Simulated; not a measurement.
**SiO2 (P3_221): H_O, q = −1**

One charge state (−1) of a hydrogen on a lattice site in SiO2 (P3_221), run in a cell of 72 host atoms with 1 O taken out and 1 H put in.

Main program and level: unnamed code; plane-wave PAW DFT, PBEsol; relaxation and single points of a defect supercell at fixed charge in a uniform background.

**1. Starting point**

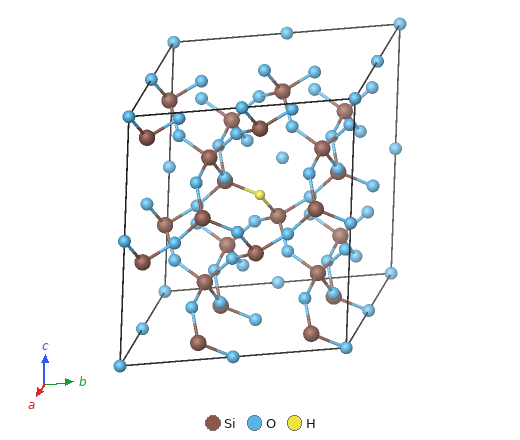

Start, viewed slightly off an axis; silicon brown, oxygen blue, hydrogen yellow. Bonds to atoms that aren't drawn are left out. Some periodic images of atoms are drawn too.

The cell holds 72 atoms: 24 Si, 47 O and 1 H. Cell: a = 9.896 Å, b = 9.896 Å, c = 10.882 Å, α = 90.0°, β = 90.0°, γ = 120.0°. It derives from SiO2 (space group P3_221). Nearest the centre at fractional (0.294, 0.427, 0.441): H5 at 0.00 Å, Si11 at 1.62 Å, Si21 at 1.62 Å, O17 at 2.63 Å, O7 at 2.64 Å, O25 at 2.64 Å, O27 at 2.65 Å, O4 at 2.67 Å. The cell carries charge −1.

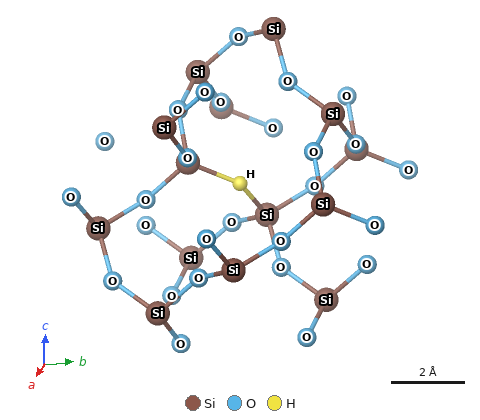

The atoms within 5 Å of the centre. Bonds to atoms that aren't drawn are left out.

Known beforehand: the electronic dielectric constant, (2.49, 2.49, 2.52), and the static one, (4.63, 4.63, 4.85), from a response run on this crystal (DFPT, PBEsol) at that run's own cell.

The cell's shortest repeat is 9.9 Å.

**2. Relaxation, PBEsol**

Each atom starts 0.05 Å or so off its site in a random direction. Forces are taken at one point at (¼, ¼, ¼). The cell holds 1 electron more than the neutral one, with a uniform background that keeps it neutral on the whole.

Contents of qm1.relax/input.yaml:

```yaml
crystal:
  lattice:
    - [9.89647401, 0.0, 0.0]
    - [-4.94823701, 8.5705979, 0.0]
    - [0.0, 0.0, 10.88248217]
  atoms:
    - { symbol: Si, position: [0.0, 0.23513139, 0.16666667] }
    - { symbol: Si, position: [0.26486861, 0.26486861, 0.0] }
    - { symbol: Si, position: [0.23513139, 0.0, 0.33333333] }
    - { symbol: O, position: [0.07267881, 0.36643258, 0.27399048] }
    - { symbol: H, position: [0.29375378, 0.42732119, 0.44065715] }
    - { symbol: O, position: [0.13356742, 0.20624622, 0.10732382] }
    - { symbol: O, position: [0.20624622, 0.13356742, 0.39267618] }
    - { symbol: O, position: [0.42732119, 0.29375378, 0.05934285] }
    - { symbol: O, position: [0.36643258, 0.07267881, 0.22600952] }
    - { symbol: Si, position: [0.0, 0.23513139, 0.66666667] }
    - { symbol: Si, position: [0.26486861, 0.26486861, 0.5] }
    - { symbol: Si, position: [0.23513139, 0.0, 0.83333333] }
    - { symbol: O, position: [0.07267881, 0.36643258, 0.77399048] }
    - { symbol: O, position: [0.29375378, 0.42732119, 0.94065715] }
    - { symbol: O, position: [0.13356742, 0.20624622, 0.60732382] }
    - { symbol: O, position: [0.20624622, 0.13356742, 0.89267618] }
    - { symbol: O, position: [0.42732119, 0.29375378, 0.55934285] }
    - { symbol: O, position: [0.36643258, 0.07267881, 0.72600952] }
    - { symbol: Si, position: [0.0, 0.73513139, 0.16666667] }
    - { symbol: Si, position: [0.26486861, 0.76486861, 0.0] }
    - { symbol: Si, position: [0.23513139, 0.5, 0.33333333] }
    - { symbol: O, position: [0.07267881, 0.86643258, 0.27399048] }
    - { symbol: O, position: [0.29375378, 0.92732119, 0.44065715] }
    - { symbol: O, position: [0.13356742, 0.70624622, 0.10732382] }
    - { symbol: O, position: [0.20624622, 0.63356742, 0.39267618] }
    - { symbol: O, position: [0.42732119, 0.79375378, 0.05934285] }
    - { symbol: O, position: [0.36643258, 0.57267881, 0.22600952] }
    - { symbol: Si, position: [0.0, 0.73513139, 0.66666667] }
    - { symbol: Si, position: [0.26486861, 0.76486861, 0.5] }
    - { symbol: Si, position: [0.23513139, 0.5, 0.83333333] }
    - { symbol: O, position: [0.07267881, 0.86643258, 0.77399048] }
    - { symbol: O, position: [0.29375378, 0.92732119, 0.94065715] }
    - { symbol: O, position: [0.13356742, 0.70624622, 0.60732382] }
    - { symbol: O, position: [0.20624622, 0.63356742, 0.89267618] }
    - { symbol: O, position: [0.42732119, 0.79375378, 0.55934285] }
    - { symbol: O, position: [0.36643258, 0.57267881, 0.72600952] }
    - { symbol: Si, position: [0.5, 0.23513139, 0.16666667] }
    - { symbol: Si, position: [0.76486861, 0.26486861, 0.0] }
    - { symbol: Si, position: [0.73513139, 0.0, 0.33333333] }
    - { symbol: O, position: [0.57267881, 0.36643258, 0.27399048] }
    - { symbol: O, position: [0.79375378, 0.42732119, 0.44065715] }
    - { symbol: O, position: [0.63356742, 0.20624622, 0.10732382] }
    - { symbol: O, position: [0.70624622, 0.13356742, 0.39267618] }
    - { symbol: O, position: [0.92732119, 0.29375378, 0.05934285] }
    - { symbol: O, position: [0.86643258, 0.07267881, 0.22600952] }
    - { symbol: Si, position: [0.5, 0.23513139, 0.66666667] }
    - { symbol: Si, position: [0.76486861, 0.26486861, 0.5] }
    - { symbol: Si, position: [0.73513139, 0.0, 0.83333333] }
    - { symbol: O, position: [0.57267881, 0.36643258, 0.77399048] }
    - { symbol: O, position: [0.79375378, 0.42732119, 0.94065715] }
    - { symbol: O, position: [0.63356742, 0.20624622, 0.60732382] }
    - { symbol: O, position: [0.70624622, 0.13356742, 0.89267618] }
    - { symbol: O, position: [0.92732119, 0.29375378, 0.55934285] }
    - { symbol: O, position: [0.86643258, 0.07267881, 0.72600952] }
    - { symbol: Si, position: [0.5, 0.73513139, 0.16666667] }
    - { symbol: Si, position: [0.76486861, 0.76486861, 0.0] }
    - { symbol: Si, position: [0.73513139, 0.5, 0.33333333] }
    - { symbol: O, position: [0.57267881, 0.86643258, 0.27399048] }
    - { symbol: O, position: [0.79375378, 0.92732119, 0.44065715] }
    - { symbol: O, position: [0.63356742, 0.70624622, 0.10732382] }
    - { symbol: O, position: [0.70624622, 0.63356742, 0.39267618] }
    - { symbol: O, position: [0.92732119, 0.79375378, 0.05934285] }
    - { symbol: O, position: [0.86643258, 0.57267881, 0.22600952] }
    - { symbol: Si, position: [0.5, 0.73513139, 0.66666667] }
    - { symbol: Si, position: [0.76486861, 0.76486861, 0.5] }
    - { symbol: Si, position: [0.73513139, 0.5, 0.83333333] }
    - { symbol: O, position: [0.57267881, 0.86643258, 0.77399048] }
    - { symbol: O, position: [0.79375378, 0.92732119, 0.94065715] }
    - { symbol: O, position: [0.63356742, 0.70624622, 0.60732382] }
    - { symbol: O, position: [0.70624622, 0.63356742, 0.89267618] }
    - { symbol: O, position: [0.92732119, 0.79375378, 0.55934285] }
    - { symbol: O, position: [0.86643258, 0.57267881, 0.72600952] }
  host:
    repeats: [2, 2, 2]
    atoms:
      - { symbol: Si, position: [0.0, 0.47026278, 0.33333333] }
      - { symbol: Si, position: [0.52973722, 0.52973722, 0.0] }
      # ... 7 more atoms of the perfect host
total_charge: -1
basis:
  ecutwfc: 420
  xc_grid: 2
hamiltonian:
  xc: pbesol
  pseudopotentials: { kind: paw, paw: { folder: soft_1 }, xc_functional: pbe }
kpoints:
  mp_grid: { grid: [1, 1, 1], shift: [0.25, 0.25, 0.25] }
scf:
  occupations: { method: fixed }
  max_iter: 60
output:
  forces: true
  charged_corrections:
    epsilon: [2.49, 2.49, 2.52]
    static_epsilon: [4.63, 4.63, 4.85]
    defect_position: [0.293754, 0.427321, 0.440657]
relax:
  f_tol: 0.02
  max_steps: 80
  random_displacement: { amplitude: 0.05, seed: 2069 }
checkpoint:
  write: "../qm1.relax.run"
  compress: false
  write_wavefunctions: true
  write_every: 100000
```

Started as:

```sh
$ dft run input.yaml --threads 4 --pin off --max-ram 7536MiB --backend cpu --events-out ev --progress --plain --runs-dir out
```

Numbers of over 12 decimals in the logs are rounded to 6 here.

The log of the run:

```text
[... repeated set-up lines and file paths are left out, and long positions are rounded to six places ...]
Engine: dft, aarch64-unknown-linux-gnu
Pseudopotentials: kind: paw
Pseudopotential: Si, paw, valence charge 4, recommended cutoff 420 eV (normal), soft_1/Si.paw
Pseudopotential: O, paw, valence charge 6, recommended cutoff 420 eV (normal), soft_1/O.paw
Pseudopotential: H, paw, valence charge 1, recommended cutoff 420 eV (normal), soft_1/H.paw
Functional definition: PBEsol
  exchange = pbesol_x
  correlation = pbesol_c
Crystal: 72 atoms, lattice volume = 923.038 Å³
Basis set: ecut = 420 eV, 18049 PW (Γ), exchange–correlation on 144×144×150 points (8 copies of the dense FFT grid, shifted against one another)
Bands: 262, of which v1, the nominal top of the filled ones, is band 190 counted from 1 (189 counted from 0)
Symmetry: 1 space group operations
k-points: 1
Non-local potential: Si, projectors of the file, l = 0: 2, l = 1: 2, l = 2: 1
Non-local potential: O, projectors of the file, l = 0: 2, l = 1: 2, l = 2: 1
Non-local potential: H, projectors of the file, l = 0: 2, l = 1: 1
PAW form: soft (Blöchl's): semilocal exchange-correlation on the pseudo side does not see the compensation charge
PAW frozen core: Si, regenerated for the run's functional, and the local potential with it (the file was generated under x = pbe(κ = 0.804, μ = 0.219515), c = pbe(β = 0.066725))
PAW frozen core: O, regenerated for the run's functional, and the local potential with it (the file was generated under x = pbe(κ = 0.804, μ = 0.219515), c = pbe(β = 0.066725))
PAW one-centre angular grid: Si, 110 points (default); XC on 64 Gauss nodes
PAW one-centre angular grid: O, 110 points (default); XC on 64 Gauss nodes
PAW one-centre angular grid: H, 110 points (default); XC on 64 Gauss nodes
Initial density: superposition of atomic densities (chi_scale 0.1, normalization cell, long waves kept (reshape's long-wave potential 0.26 eV rms))
Initial wavefunctions: pseudopotential atomic-orbital guess
Functional: x = pbesol(κ = 0.804, μ = 0.123457), c = pbesol(β = 0.046)
SCF iter   1: F=—  HF=-41391.218837 eV  |F-HF|=—  |Δ(HF+E_count)|=         —  Δρ=1.16e-1  dr2=1.18e2  ethr=3.10e-3  ⟨swp⟩=5.0  Hψ=861  notcnv=0  defer=69
preconditioner: auto → Resta (q_TF=auto, 2.353 Å⁻¹)  ε∞=2.9  [insulator: Δε(μ)=2.340 eV  Ē_g=16.821 eV  n_scr=212 (ndim 8)  ℏωp=23.1 eV  f_vac=0.005  ε∞_Penn≈2.9]
SCF iter   2: F=—  HF=-41359.535432 eV  |F-HF|=—  |Δ(HF+E_count)|=    3.17e1  Δρ=4.19e-2  dr2=8.69e0  ethr=3.10e-3  ⟨swp⟩=3.0  Hψ=615  notcnv=0  defer=69
SCF iter   3: F=—  HF=-41358.133006 eV  |F-HF|=—  |Δ(HF+E_count)|=    1.40e0  Δρ=1.90e-2  dr2=2.08e0  ethr=2.29e-3  ⟨swp⟩=3.0  Hψ=572  notcnv=0  defer=68
SCF iter   4: F=—  HF=-41358.051601 eV  |F-HF|=—  |Δ(HF+E_count)|=   8.14e-2  Δρ=4.50e-3  dr2=5.49e-1  ethr=5.47e-4  ⟨swp⟩=4.0  Hψ=416  notcnv=0  defer=70
SCF iter   5: F=—  HF=-41358.409175 eV  |F-HF|=—  |Δ(HF+E_count)|=   3.58e-1  Δρ=6.96e-3  dr2=1.20e0  ethr=1.45e-4  ⟨swp⟩=5.0  Hψ=350  notcnv=0  defer=70
SCF iter   6: F=—  HF=-41358.244474 eV  |F-HF|=—  |Δ(HF+E_count)|=   1.65e-1  Δρ=4.53e-3  dr2=6.42e-1  ethr=1.45e-4  ⟨swp⟩=3.0  Hψ=279  notcnv=0  defer=70
SCF iter   7: F=—  HF=-41358.125754 eV  |F-HF|=—  |Δ(HF+E_count)|=   1.19e-1  Δρ=2.55e-3  dr2=1.95e-1  ethr=1.45e-4  ⟨swp⟩=3.0  Hψ=200  notcnv=0  defer=70
SCF iter   8: F=—  HF=-41358.089908 eV  |F-HF|=—  |Δ(HF+E_count)|=   3.58e-2  Δρ=8.44e-4  dr2=1.58e-2  ethr=5.12e-5  ⟨swp⟩=2.0  Hψ=280  notcnv=0  defer=70
SCF iter   9: F=—  HF=-41358.088271 eV  |F-HF|=—  |Δ(HF+E_count)|=   1.64e-3  Δρ=3.65e-4  dr2=4.25e-3  ethr=4.17e-6  ⟨swp⟩=2.0  Hψ=330  notcnv=0  defer=70
SCF iter  10: F=—  HF=-41358.086817 eV  |F-HF|=—  |Δ(HF+E_count)|=   1.45e-3  Δρ=1.30e-4  dr2=3.63e-4  ethr=1.12e-6  ⟨swp⟩=3.0  Hψ=361  notcnv=0  defer=70
SCF iter  11: F=—  HF=-41358.086772 eV  |F-HF|=—  |Δ(HF+E_count)|=   4.47e-5  Δρ=3.96e-5  dr2=1.89e-5  ethr=9.56e-8  ⟨swp⟩=2.0  Hψ=331  notcnv=0  defer=70
SCF iter  12: F=—  HF=-41358.086771 eV  |F-HF|=—  |Δ(HF+E_count)|=   5.12e-7  Δρ=2.06e-5  dr2=1.00e-5  ethr=2.63e-9  ⟨swp⟩=6.0  Hψ=888  notcnv=0
SCF iter  13: F=-41358.086769 eV  HF=-41358.086771 eV  |F-HF|=1.19e-6  |Δ(HF+E_count)|=   7.47e-7  Δρ=7.30e-6  dr2=1.65e-6  ethr=2.63e-9  ⟨swp⟩=4.0  Hψ=706  notcnv=0
SCF 1 converged in 13 iterations: F = -41358.086769 eV  dr2 = 1.65e-6
  greatest PAW one-centre occupation: 0.868 electrons in one spin orbital (limit 2), on the O atom at site 26 (counted from 0), in its partial waves of l = 0
relax step   1: F+E_penalty+E_count = -41358.08676933 eV  Δ(F+E_penalty+E_count) = +0.000e0 eV  max|allowed force component| = 3.657e0 eV/Å  Δτ_max = 0.0000 Å  (13 SCF iters, dr2 threshold 1.00e-5 eV, accepted)
[...]
relax step   2: F+E_penalty+E_count = -41360.48181022 eV  Δ(F+E_penalty+E_count) = -2.395e0 eV  max|allowed force component| = 2.329e0 eV/Å  Δτ_max = 0.1306 Å  (6 SCF iters, dr2 threshold 1.00e-4 eV, accepted)
relax step   3: F+E_penalty+E_count = -41362.27904043 eV  Δ(F+E_penalty+E_count) = -1.797e0 eV  max|allowed force component| = 6.880e-1 eV/Å  Δτ_max = 0.1945 Å  (7 SCF iters, dr2 threshold 1.00e-4 eV, accepted)
[...]
relax step  20: F+E_penalty+E_count = -41363.96298805 eV  Δ(F+E_penalty+E_count) = -1.074e-1 eV  max|allowed force component| = 3.347e-1 eV/Å  Δτ_max = 0.1946 Å  (5 SCF iters, dr2 threshold 1.00e-4 eV, accepted)
relax step  21: F+E_penalty+E_count = -41363.98818968 eV  Δ(F+E_penalty+E_count) = -2.520e-2 eV  max|allowed force component| = 5.685e-1 eV/Å  Δτ_max = 0.2000 Å  (6 SCF iters, dr2 threshold 4.53e-5 eV, accepted)
relax step  22: F+E_penalty+E_count = -41364.02173165 eV  Δ(F+E_penalty+E_count) = -3.354e-2 eV  max|allowed force component| = 1.486e-1 eV/Å  Δτ_max = 0.0644 Å  (5 SCF iters, dr2 threshold 1.00e-4 eV, accepted)
relax step  23: F+E_penalty+E_count = -41364.02411929 eV  Δ(F+E_penalty+E_count) = -2.388e-3 eV  max|allowed force component| = 1.049e-1 eV/Å  Δτ_max = 0.0300 Å  (5 SCF iters, dr2 threshold 1.51e-6 eV, accepted)
relax step  24: F+E_penalty+E_count = -41364.01596295 eV  Δ(F+E_penalty+E_count) = +8.156e-3 eV  max|allowed force component| = 2.796e-1 eV/Å  Δτ_max = 0.0766 Å  (8 SCF iters, dr2 threshold 7.52e-7 eV, rejected (line search))
relax step  25: F+E_penalty+E_count = -41364.02876583 eV  Δ(F+E_penalty+E_count) = -4.647e-3 eV  max|allowed force component| = 1.342e-1 eV/Å  Δτ_max = 0.0383 Å  (8 SCF iters, accepted)
relax step  26: F+E_penalty+E_count = -41364.03112888 eV  Δ(F+E_penalty+E_count) = -2.363e-3 eV  max|allowed force component| = 3.822e-2 eV/Å  Δτ_max = 0.0246 Å  (5 SCF iters, dr2 threshold 8.97e-6 eV, accepted)
relax step  27: F+E_penalty+E_count = -41364.03169326 eV  Δ(F+E_penalty+E_count) = -5.644e-4 eV  max|allowed force component| = 2.740e-2 eV/Å  Δτ_max = 0.0140 Å  (7 SCF iters, accepted)
[...]
relax step  28: F+E_penalty+E_count = -41364.03193967 eV  Δ(F+E_penalty+E_count) = -2.464e-4 eV  max|allowed force component| = 1.220e-2 eV/Å  Δτ_max = 0.0131 Å  (6 SCF iters, accepted)
NSCF: frozen V_eff on 1 k-points
the band table was solved once a step of the walk had ended and its energy, with any forces and stress, was formed, with the checks that follow a solve (1426 applications of the Hamiltonian). They found nothing against the state; [...]
SCF converged after 6 iterations
Free energy (F): -41364.031940 eV
Harris-Foulkes:  -41364.031940 eV  (|F-HF|=1.16e-8)
Internal energy: -41364.031940 eV  (E = F + TS)
E sigma→0 (E₀):  -41364.031940 eV
Fermi energy:    4.804730 eV
--- Per-component energies (eV) ---
  E_band       = -1702.517455
  E_kinetic    = 9142.450681
  E_local      = -23224.291634  (includes V_loc(G=0)·N_el)
  E_nonlocal   = 3009.726159
  E_hartree    = 8487.682502
  E_xc         = -4705.050143
  E_vxc        = -5463.513009  (∫ρ·V_xc dr)
  E_paw        = -19377.694335  (= ΣΔE_a)
  E_vpaw       = -2142.292143  (= ΣTr[D̂ρ^β])
  E_aug_tail   = 0.038161  (compensation charges beyond the density's cutoff)
  E_ewald      = -14699.309320
  E_core_change = 2.415989  (= ΣΔE_core)
  E_smearing   = -0.000000  (= −TS)
  E_closure    = 0.000000  (closes the sum)
  E_deformation_potential = -11.594174  (in the stress; not in F)
  Σ components = -41364.031940   (vs F -41364.031940, Δ=0.00e0)
--- Forces (eV/Å), atoms counted from 1 ---
  atom   1  Si     0.00348248    -0.00333802     0.00104534
  atom   2  Si    -0.00047515    -0.00188987     0.00206186
  [... 1 atom left out ...]
  atom   4  O      0.00105600     0.00122890     0.00384931
  atom   5  H      0.01051033     0.00218610    -0.00500440
  [... 1 atom left out ...]
  atom   7  O      0.00545256    -0.00452935    -0.00105931
  [... 3 atoms left out ...]
  atom  11  Si    -0.00385081     0.00092406    -0.00779342
  [... 3 atoms left out ...]
  atom  15  O     -0.00032284     0.00001986     0.00225807
  [... 1 atom left out ...]
  atom  17  O     -0.00503339     0.00396939    -0.00270144
  [... 3 atoms left out ...]
  atom  21  Si    -0.00530088    -0.00569340    -0.00912425
  [... 3 atoms left out ...]
  atom  25  O     -0.01001443     0.00386022     0.00003903
  [... 1 atom left out ...]
  atom  27  O      0.00525431     0.00004770     0.01220380
  [... 8 atoms left out ...]
  atom  36  O     -0.00177975    -0.00506550     0.00262742
  [... 36 atoms left out ...]
  max |Σ_I F_I| component: 3.42e-5 eV/Å
--- Charged-cell corrections in eV (Makov–Payne, q = -1.000 e, ε = [4.630, 4.630, 4.850]) ---
  F (periodic)     = -41364.031940  (uncorrected; the corrections below are reported, never added to it)
  E_corr1          = +0.446651  (monopole, q²α_M/2ε̄L, of the cell on which ε is isotropic)
  F Makov-Payne    = -41363.585288  (F + E_corr1; no measured alignment; for a localised charge, not one spread in a band: unchecked)
  no potential alignment in this run, which stands beside a crystal: run the host's input off dft write-host-input, and read the two finished runs by dft place-levels (neither reads a slab, a wire or a sheet, whose cell leaves a vacuum)
--- Band table (eV) ---
  k-point 0: bands = ["-16.9643", "-16.8372", "-16.7739", "-16.7419", [... 254 left out ...] "13.8479", "13.8955", "13.9516", "13.9822"]
--- Relaxed structure (28 steps of the walk, 27 accepted, 0 SCFs on fresh bases) ---
  F+E_penalty+E_count = -41364.03193967 eV   max|allowed force component| = 1.220e-2 eV/Å
  atoms:
    - { symbol: Si, position: [0.010429, 0.247176, 0.178800] }
    - { symbol: Si, position: [0.261836, 0.262885, 0.000570] }
    [... 1 atom left out ...]
    - { symbol: O, position: [0.094695, 0.361906, 0.291283] }
    - { symbol: H, position: [0.433454, 0.597946, 0.424293] }
    [... 1 atom left out ...]
    - { symbol: O, position: [0.203327, 0.118162, 0.396382] }
    [... 3 atoms left out ...]
    - { symbol: Si, position: [0.255108, 0.275377, 0.480688] }
    [... 3 atoms left out ...]
    - { symbol: O, position: [0.124283, 0.210305, 0.593809] }
    [... 1 atom left out ...]
    - { symbol: O, position: [0.416202, 0.307491, 0.555758] }
    [... 3 atoms left out ...]
    - { symbol: Si, position: [0.275078, 0.494282, 0.361061] }
    [... 3 atoms left out ...]
    - { symbol: O, position: [0.197299, 0.598525, 0.420107] }
    [... 1 atom left out ...]
    - { symbol: O, position: [0.357712, 0.562046, 0.219513] }
    [... 8 atoms left out ...]
    - { symbol: O, position: [0.369561, 0.574470, 0.723977] }
    [... 36 atoms left out ...]
```

It took 4.6 min on 4 threads of Arm Neoverse V1, shared host; peak memory 1.6 GiB; 17 min of CPU time.

(Continued in part 2 of 2.)

[Logs are printed without paths, hosts, clocks, repeated set-up lines and the standing remarks that a program may print on its own settings, such as how far it seeks lower states.]

[Hosts, paths, dates, database ids (printed as entryN), source tags and the programs' standing remarks are cut or masked in the printed files.]

[A defect's name tells the site on which it was built; relaxed atoms can leave that site.]

[For some hosts the program warned that the k-mesh of the response run may be too coarse for force constants and the static dielectric constant; such warnings are not shown here.]
